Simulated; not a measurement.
# Unfolded bands of TiGe₂

TiGe₂ in the orthorhombic space group Fddd, with a = 5.030 Å, b = 8.594 Å and c = 8.864 Å. The primitive cell is three times as large as that of a simpler lattice with two atoms a cell, if the elements that take turns on its sites are counted as one. The map shows how much of each wave vector k of the small cell the states hold. For this picture levels are drawn 200 meV wide (full width at half height); bright means much weight. Taken from an r²SCAN calculation by the program (a plane-wave cutoff of 500 eV and 10 × 10 × 10 k-points). Zero is the Fermi level. Labels are those of the small cell's zone, taken as ideal.

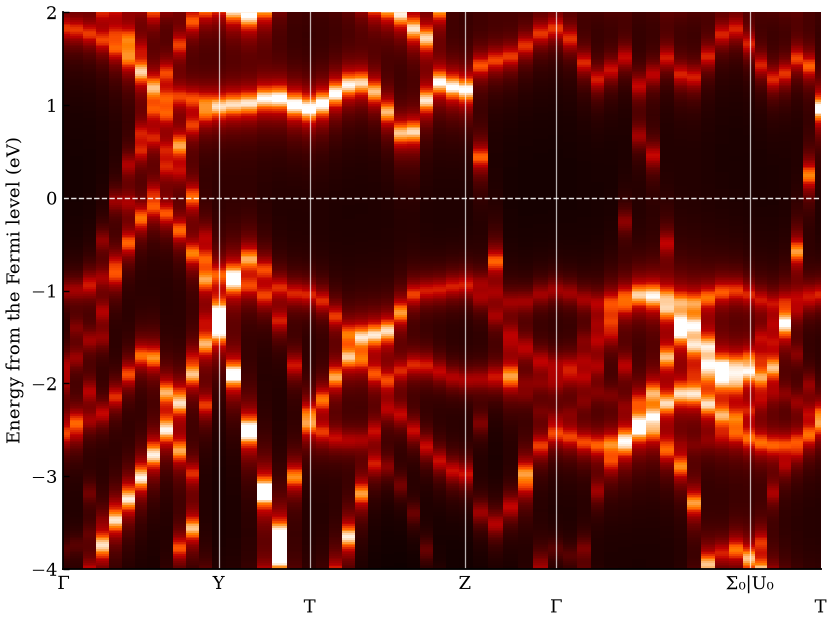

Levels that hold at least 0.8 of a state, those at one energy counted together, carry 9 % of the filled weight down to −4.0 eV, fragments under one half 55 %. Levels that share a state thus hold most of the filled weight in this range. Deeper bands aren't counted, and may be mixed less or more.

**Why are some of the bands faint?** The true cell is three times as large, so three wave vectors of the small cell fold onto one, and the order mixes their states. A state's shares over them add up to one. A state that is faint here has its weight at the others.

Spin–orbit coupling is left out.

Measured cost: 63 s on 4 threads of Arm Neoverse V1, shared host (SCF, states at listed k-points, bands and DOS, r2SCAN, TiGe2, 6 atoms, k-mesh 10×10×10, cutoff 500 eV, dense mesh 12×12×12).
